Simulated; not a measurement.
Geometry relaxation, with input and output: Cu16O3 (part 5 of 5)

The same run, continued: Cu16O3 (slab, 19 atoms in the cell); DFT PBE+D3(BJ), scalar-relativistic, plane waves, PAW, no spin polarisation; cutoff 420 eV, 4×4×1 k-mesh, Gaussian smearing of 0.1 eV. The structure derives from an entry of the Crystallography Open Database. The input holds or restrains some coordinates. It belongs to a series of runs on one base structure; here: 1 O3 a cell, upright, over a bridge Cu-Cu site.

Geometry of the input (Å; fractional positions):
```
5.0394  0.0000  0.0000
0.0000  5.0394  0.0000
0.0000  0.0000  25.5926
Cu 0.2500  0.2500  0.3126
Cu 0.2500  0.7500  0.3126
Cu 0.7500  0.2500  0.3126
Cu 0.7500  0.7500  0.3126
Cu 0.5000  0.5000  0.3822
Cu 0.5000  0.0000  0.3822
Cu 0.0000  0.5000  0.3822
Cu 0.0000  0.0000  0.3822
Cu 0.7500  0.7500  0.4533
Cu 0.7500  0.2500  0.4533
Cu 0.2500  0.7500  0.4533
Cu 0.2500  0.2500  0.4533
Cu 0.0000  0.0000  0.5224
Cu 0.0000  0.5000  0.5224
Cu 0.5000  0.0000  0.5224
Cu 0.5000  0.5000  0.5224
O  0.0061  0.2489  0.6938
O  0.1292  0.2271  0.6467
O  0.0000  0.2500  0.6060
```

**Trajectory as extended XYZ, continued**
```
19
Lattice="5.0394 0.0000 0.0000 0.0000 5.0394 0.0000 0.0000 0.0000 25.5926" Properties=species:S:1:pos:R:3:forces:R:3 step=25 energy=-107701.23472
Cu    1.2598    1.2598    8.0000   -0.0007   0.0000   0.0113
Cu    1.2598    3.7795    8.0000   -0.0006   0.0008   0.0653
Cu    3.7795    1.2598    8.0000    0.0007  -0.0023   0.0318
Cu    3.7795    3.7795    8.0000    0.0004   0.0050   0.0119
Cu    2.5197    2.5197    9.7817   -0.0284   0.1159  -0.0115
Cu    2.5197    0.0000    9.7817   -0.0992  -0.0734  -0.0571
Cu    0.0000    2.5197    9.7817    0.0280   0.1205  -0.0009
Cu    0.0000    0.0000    9.7817    0.0984  -0.0786  -0.0458
Cu    3.7757    3.8075   11.5963    0.0196  -0.0004   0.0156
Cu    3.7786    1.2588   11.5367    0.0032  -0.0002   0.0012
Cu    1.2632    3.7978   11.6445   -0.0220   0.0067  -0.0098
Cu    1.2609    1.2650   11.5771   -0.0029  -0.0051  -0.0164
Cu    0.0071   -0.0269   13.4616    0.0485   0.0287   0.0720
Cu    0.0257    2.5665   13.3749   -0.0294  -0.0399   0.0060
Cu    2.4975   -0.0254   13.4731    0.0198   0.0343   0.0481
Cu    2.5027    2.5589   13.3826    0.0329  -0.0102  -0.0127
O     1.2965   -0.0397   16.2337   -0.0097   0.0571  -0.3960
O     1.2664    0.5391   15.0822   -0.0028  -0.1611   0.2964
O    -1.2461    1.3304   14.1562   -0.0555   0.0022  -0.0083
19
Lattice="5.0394 0.0000 0.0000 0.0000 5.0394 0.0000 0.0000 0.0000 25.5926" Properties=species:S:1:pos:R:3:forces:R:3 step=26 energy=-107701.25916
Cu    1.2598    1.2598    8.0000   -0.0004   0.0013   0.0136
Cu    1.2598    3.7795    8.0000   -0.0003  -0.0006   0.0656
Cu    3.7795    1.2598    8.0000    0.0004  -0.0004   0.0323
Cu    3.7795    3.7795    8.0000    0.0002   0.0034   0.0148
Cu    2.5197    2.5197    9.7817   -0.0292   0.1205  -0.0022
Cu    2.5197    0.0000    9.7817   -0.1035  -0.0717  -0.0558
Cu    0.0000    2.5197    9.7817    0.0278   0.1238   0.0032
Cu    0.0000    0.0000    9.7817    0.1017  -0.0755  -0.0500
Cu    3.7769    3.8114   11.5975    0.0114  -0.0013   0.0141
Cu    3.7789    1.2590   11.5356    0.0015   0.0007  -0.0021
Cu    1.2611    3.8012   11.6455   -0.0117  -0.0028  -0.0007
Cu    1.2600    1.2652   11.5792   -0.0008   0.0011  -0.0170
Cu    0.0082   -0.0202   13.4715    0.0308   0.0072   0.0475
Cu    0.0214    2.5641   13.3717   -0.0151  -0.0214   0.0046
Cu    2.4985   -0.0201   13.4777    0.0154   0.0161   0.0318
Cu    2.5044    2.5591   13.3751    0.0047   0.0039  -0.0080
O     1.2858   -0.2301   16.2017   -0.0064   0.0048  -0.2809
O     1.2630    0.4440   15.1051   -0.0059  -0.1005   0.1961
O    -1.2536    1.3371   14.1658   -0.0203  -0.0089  -0.0046
19
Lattice="5.0394 0.0000 0.0000 0.0000 5.0394 0.0000 0.0000 0.0000 25.5926" Properties=species:S:1:pos:R:3:forces:R:3 step=28 energy=-107701.31210
Cu    1.2598    1.2598    8.0000   -0.0002   0.0042   0.0171
Cu    1.2598    3.7795    8.0000    0.0000  -0.0039   0.0623
Cu    3.7795    1.2598    8.0000    0.0002   0.0040   0.0273
Cu    3.7795    3.7795    8.0000    0.0001   0.0000   0.0185
Cu    2.5197    2.5197    9.7817   -0.0232   0.1337   0.0093
Cu    2.5197    0.0000    9.7817   -0.1042  -0.0769  -0.0472
Cu    0.0000    2.5197    9.7817    0.0249   0.1349   0.0105
Cu    0.0000    0.0000    9.7817    0.1059  -0.0780  -0.0476
Cu    3.7797    3.8159   11.6030    0.0023  -0.0072   0.0044
Cu    3.7801    1.2602   11.5348    0.0015   0.0022  -0.0155
Cu    1.2605    3.8042   11.6477   -0.0023  -0.0084   0.0061
Cu    1.2605    1.2669   11.5802   -0.0022   0.0081   0.0011
Cu    0.0148   -0.0106   13.4823    0.0148  -0.0050   0.0081
Cu    0.0157    2.5607   13.3711    0.0295   0.0214  -0.0024
Cu    2.5059   -0.0075   13.4796   -0.0170  -0.0137   0.0089
Cu    2.5066    2.5604   13.3720   -0.0316   0.0305  -0.0018
O     1.2805   -0.5903   16.0642   -0.0062   0.0558  -0.2950
O     1.2622    0.2947   15.1184    0.0027  -0.1895   0.2034
O    -1.2576    1.3422   14.1731    0.0049  -0.0131   0.0327
19
Lattice="5.0394 0.0000 0.0000 0.0000 5.0394 0.0000 0.0000 0.0000 25.5926" Properties=species:S:1:pos:R:3:forces:R:3 step=29 energy=-107701.34399
Cu    1.2598    1.2598    8.0000   -0.0002   0.0042   0.0192
Cu    1.2598    3.7795    8.0000    0.0000  -0.0039   0.0600
Cu    3.7795    1.2598    8.0000    0.0002   0.0045   0.0224
Cu    3.7795    3.7795    8.0000    0.0001   0.0002   0.0190
Cu    2.5197    2.5197    9.7817   -0.0246   0.1429   0.0068
Cu    2.5197    0.0000    9.7817   -0.1088  -0.0780  -0.0424
Cu    0.0000    2.5197    9.7817    0.0260   0.1446   0.0065
Cu    0.0000    0.0000    9.7817    0.1103  -0.0795  -0.0446
Cu    3.7799    3.8168   11.6050   -0.0014  -0.0027   0.0119
Cu    3.7802    1.2628   11.5323   -0.0031   0.0000   0.0317
Cu    1.2602    3.8056   11.6488    0.0008   0.0096  -0.0287
Cu    1.2601    1.2711   11.5815    0.0033  -0.0015   0.0071
Cu    0.0172   -0.0048   13.4813   -0.0567   0.0614   0.0189
Cu    0.0193    2.5676   13.3740   -0.0680  -0.0637   0.0468
Cu    2.5037   -0.0028   13.4783    0.0582   0.0705   0.0252
Cu    2.5020    2.5684   13.3763    0.0748  -0.0732   0.0468
O     1.2788   -0.7601   15.9683   -0.0051   0.1195  -0.3621
O     1.2611    0.2238   15.1144    0.0061  -0.2844   0.2406
O    -1.2563    1.3438   14.1854   -0.0119   0.0291  -0.0848
19
Lattice="5.0394 0.0000 0.0000 0.0000 5.0394 0.0000 0.0000 0.0000 25.5926" Properties=species:S:1:pos:R:3:forces:R:3 step=31 energy=-107701.45361
Cu    1.2598    1.2598    8.0000   -0.0002   0.0037   0.0226
Cu    1.2598    3.7795    8.0000   -0.0001  -0.0040   0.0521
Cu    3.7795    1.2598    8.0000    0.0002   0.0052   0.0098
Cu    3.7795    3.7795    8.0000    0.0002   0.0011   0.0173
Cu    2.5197    2.5197    9.7817   -0.0226   0.1561   0.0218
Cu    2.5197    0.0000    9.7817   -0.1077  -0.0710  -0.0156
Cu    0.0000    2.5197    9.7817    0.0231   0.1571   0.0237
Cu    0.0000    0.0000    9.7817    0.1082  -0.0719  -0.0157
Cu    3.7793    3.8189   11.6141    0.0005  -0.0106   0.0141
Cu    3.7796    1.2685   11.5381    0.0005   0.0062   0.0218
Cu    1.2603    3.8121   11.6513   -0.0014   0.0026  -0.0150
Cu    1.2603    1.2808   11.5887   -0.0004   0.0139   0.0121
Cu    0.0109    0.0197   13.4772   -0.0496   0.0546  -0.0033
Cu    0.0186    2.5794   13.3961   -0.0219  -0.0142   0.0773
Cu    2.5081    0.0221   13.4757    0.0508   0.0559  -0.0045
Cu    2.5025    2.5801   13.3997    0.0188  -0.0094   0.0801
O     1.2796   -1.0639   15.7222   -0.0003  -0.0257  -0.3945
O     1.2602    0.0905   15.0856   -0.0002  -0.2731   0.1287
O    -1.2577    1.3539   14.1995    0.0020   0.0230  -0.0328
19
Lattice="5.0394 0.0000 0.0000 0.0000 5.0394 0.0000 0.0000 0.0000 25.5926" Properties=species:S:1:pos:R:3:forces:R:3 step=33 energy=-107701.67843
Cu    1.2598    1.2598    8.0000   -0.0002   0.0036   0.0214
Cu    1.2598    3.7795    8.0000    0.0000  -0.0033   0.0409
Cu    3.7795    1.2598    8.0000    0.0001   0.0054  -0.0038
Cu    3.7795    3.7795    8.0000    0.0002   0.0017   0.0107
Cu    2.5197    2.5197    9.7817   -0.0253   0.1719   0.0445
Cu    2.5197    0.0000    9.7817   -0.0980  -0.0555   0.0267
Cu    0.0000    2.5197    9.7817    0.0250   0.1722   0.0466
Cu    0.0000    0.0000    9.7817    0.0976  -0.0555   0.0265
Cu    3.7789    3.8208   11.6250    0.0000  -0.0270   0.0085
Cu    3.7794    1.2787   11.5471   -0.0009   0.0208   0.0581
Cu    1.2600    3.8209   11.6560   -0.0010   0.0101  -0.0452
Cu    1.2602    1.2965   11.5988    0.0006   0.0224   0.0115
Cu    0.0030    0.0501   13.4696   -0.0810   0.0957  -0.0211
Cu    0.0215    2.6026   13.4348   -0.0087   0.0231   0.1671
Cu    2.5149    0.0536   13.4686    0.0829   0.1000  -0.0221
Cu    2.4986    2.6046   13.4406    0.0038   0.0297   0.1861
O     1.2824   -1.3329   15.4383    0.0157  -0.5328  -0.4658
O     1.2588   -0.0567   15.0395   -0.0095  -0.0096  -0.0738
O    -1.2570    1.3668   14.2255   -0.0013   0.0265  -0.0165
19
Lattice="5.0394 0.0000 0.0000 0.0000 5.0394 0.0000 0.0000 0.0000 25.5926" Properties=species:S:1:pos:R:3:forces:R:3 step=34 energy=-107701.85581
Cu    1.2598    1.2598    8.0000   -0.0002   0.0031   0.0283
Cu    1.2598    3.7795    8.0000    0.0000  -0.0016   0.0409
Cu    3.7795    1.2598    8.0000    0.0001   0.0039  -0.0001
Cu    3.7795    3.7795    8.0000    0.0001   0.0029   0.0134
Cu    2.5197    2.5197    9.7817   -0.0210   0.1724   0.0610
Cu    2.5197    0.0000    9.7817   -0.0805  -0.0389   0.0521
Cu    0.0000    2.5197    9.7817    0.0205   0.1722   0.0633
Cu    0.0000    0.0000    9.7817    0.0796  -0.0378   0.0519
Cu    3.7786    3.8211   11.6307    0.0002  -0.0353  -0.0013
Cu    3.7792    1.2852   11.5539   -0.0011   0.0302   0.0931
Cu    1.2598    3.8260   11.6574   -0.0012   0.0144  -0.0685
Cu    1.2602    1.3057   11.6043    0.0006   0.0239   0.0026
Cu   -0.0021    0.0671   13.4652   -0.0989   0.1265  -0.0327
Cu    0.0235    2.6178   13.4602   -0.0189   0.0330   0.2051
Cu    2.5195    0.0714   13.4644    0.1011   0.1321  -0.0343
Cu    2.4958    2.6210   13.4681    0.0161   0.0412   0.2288
O     1.2847   -1.4590   15.2885    0.0201  -0.8137  -0.5350
O     1.2583   -0.1350   15.0065   -0.0140   0.1349  -0.1545
O    -1.2567    1.3735   14.2423   -0.0026   0.0346  -0.0114
19
Lattice="5.0394 0.0000 0.0000 0.0000 5.0394 0.0000 0.0000 0.0000 25.5926" Properties=species:S:1:pos:R:3:forces:R:3 step=36 energy=-107702.24966
Cu    1.2598    1.2598    8.0000   -0.0005  -0.0002   0.0331
Cu    1.2598    3.7795    8.0000   -0.0006   0.0045   0.0540
Cu    3.7795    1.2598    8.0000    0.0005  -0.0022   0.0226
Cu    3.7795    3.7795    8.0000    0.0005   0.0073   0.0284
Cu    2.5197    2.5197    9.7817   -0.0109   0.1472   0.0868
Cu    2.5197    0.0000    9.7817   -0.0384   0.0190   0.1039
Cu    0.0000    2.5197    9.7817    0.0106   0.1460   0.0898
Cu    0.0000    0.0000    9.7817    0.0377   0.0219   0.1029
Cu    3.7786    3.8174   11.6385    0.0013  -0.0301  -0.0120
Cu    3.7790    1.3009   11.5782    0.0016   0.0541   0.0798
Cu    1.2598    3.8354   11.6513    0.0009   0.0123  -0.0496
Cu    1.2604    1.3240   11.6117   -0.0015   0.0259  -0.0252
Cu   -0.0179    0.1091   13.4520    0.0373   0.0111  -0.0292
Cu    0.0255    2.6515   13.5245   -0.1388   0.0147  -0.0248
Cu    2.5351    0.1150   13.4516   -0.0380   0.0157  -0.0304
Cu    2.4949    2.6573   13.5368    0.2247  -0.0155  -0.0980
O     1.2855   -1.7090   14.9854   -0.0962  -0.0663  -0.1963
O     1.2570   -0.2739   14.9218    0.0140  -0.3964  -0.1967
O    -1.2565    1.3881   14.2730   -0.0043   0.0298   0.0613
19
Lattice="5.0394 0.0000 0.0000 0.0000 5.0394 0.0000 0.0000 0.0000 25.5926" Properties=species:S:1:pos:R:3:forces:R:3 step=37 energy=-107702.33555
Cu    1.2598    1.2598    8.0000   -0.0003   0.0003   0.0260
Cu    1.2598    3.7795    8.0000   -0.0003   0.0021   0.0477
Cu    3.7795    1.2598    8.0000    0.0003  -0.0007   0.0221
Cu    3.7795    3.7795    8.0000    0.0003   0.0033   0.0232
Cu    2.5197    2.5197    9.7817   -0.0129   0.0890  -0.0615
Cu    2.5197    0.0000    9.7817   -0.0236   0.0082  -0.0471
Cu    0.0000    2.5197    9.7817    0.0132   0.0885  -0.0607
Cu    0.0000    0.0000    9.7817    0.0239   0.0092  -0.0471
Cu    3.7795    3.7996   11.5876    0.0000  -0.0108   0.0658
Cu    3.7794    1.2845   11.5610    0.0007   0.0117   0.0083
Cu    1.2600    3.8053   11.6078    0.0004   0.0055  -0.0018
Cu    1.2601    1.2899   11.5738   -0.0006   0.0016   0.0245
Cu   -0.0167    0.0480   13.4008    0.0075  -0.0154   0.0119
Cu    0.0028    2.5814   13.4325   -0.0568   0.0210   0.0072
Cu    2.5349    0.0503   13.4014   -0.0068  -0.0129   0.0117
Cu    2.5193    2.5833   13.4348    0.0877   0.0121  -0.0220
O     1.2686   -1.8610   14.8565   -0.0391  -0.0034  -0.0212
O     1.2580   -0.4249   14.8312    0.0090  -0.2051  -0.0269
O    -1.2583    1.3191   14.2337   -0.0028  -0.0018   0.0429
19
Lattice="5.0394 0.0000 0.0000 0.0000 5.0394 0.0000 0.0000 0.0000 25.5926" Properties=species:S:1:pos:R:3:forces:R:3 step=39 energy=-107702.34986
Cu    1.2598    1.2598    8.0000    0.0000   0.0002   0.0264
Cu    1.2598    3.7795    8.0000    0.0000   0.0004   0.0487
Cu    3.7795    1.2598    8.0000    0.0000   0.0002   0.0247
Cu    3.7795    3.7795    8.0000    0.0000   0.0005   0.0241
Cu    2.5197    2.5197    9.7817   -0.0164   0.0520  -0.0350
Cu    2.5197    0.0000    9.7817   -0.0175  -0.0277  -0.0323
Cu    0.0000    2.5197    9.7817    0.0166   0.0520  -0.0350
Cu    0.0000    0.0000    9.7817    0.0177  -0.0277  -0.0323
Cu    3.7796    3.7851   11.5944    0.0003  -0.0008   0.0073
Cu    3.7796    1.2659   11.5639    0.0000  -0.0021  -0.0016
Cu    1.2599    3.7864   11.6102    0.0002  -0.0023  -0.0029
Cu    1.2599    1.2671   11.5792    0.0000  -0.0022   0.0086
Cu   -0.0131    0.0055   13.4185   -0.0054   0.0000   0.0082
Cu   -0.0115    2.5393   13.4221   -0.0034  -0.0077   0.0051
Cu    2.5326    0.0059   13.4185    0.0058  -0.0004   0.0078
Cu    2.5320    2.5398   13.4220    0.0032  -0.0083   0.0048
O     1.2604   -1.9567   14.8419   -0.0012  -0.0069  -0.0083
O     1.2598   -0.5260   14.8392    0.0000  -0.0136  -0.0056
O    -1.2597    1.2731   14.2513    0.0002  -0.0057  -0.0127
```

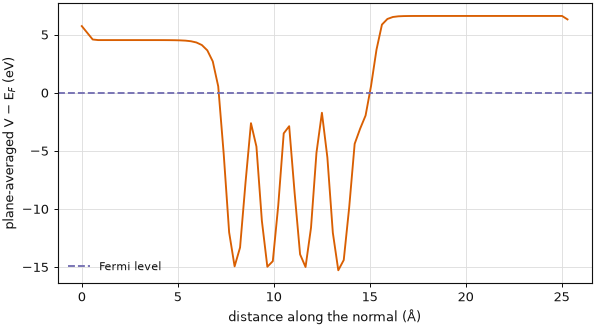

Plane average of the electrostatic potential energy of an electron across the cell, from the Fermi level. The vacuum level lies 6.61 eV above the Fermi level on the upper side and 4.53 eV on the lower.

**Results in brief**

```json
{"quantity": "outcome", "value": "converged under the restraints of the input"}
{"quantity": "electrons treated", "value": "322"}
{"quantity": "free energy", "value": "−107702.3499 eV"}
{"quantity": "work function, top face", "value": "6.61 eV"}
{"quantity": "work function, bottom face", "value": "4.53 eV"}
{"quantity": "Fermi energy", "value": "1.237 eV"}
{"quantity": "gap on the k-point mesh", "value": "none (metallic)"}
{"quantity": "final volume", "value": "649.93 Å³"}
{"quantity": "work function (upper face)", "value": "6.61 eV"}
{"quantity": "largest force (length of the vector) at the end, held atoms and coordinates included", "value": "0.065 eV/Å"}
{"quantity": "wall time", "value": "8.2 min (CPU time 62 min)"}
{"quantity": "peak memory", "value": "4.2 GiB"}
```

**Remarks**

The run has no spin polarisation, so a magnetic state may lie lower.
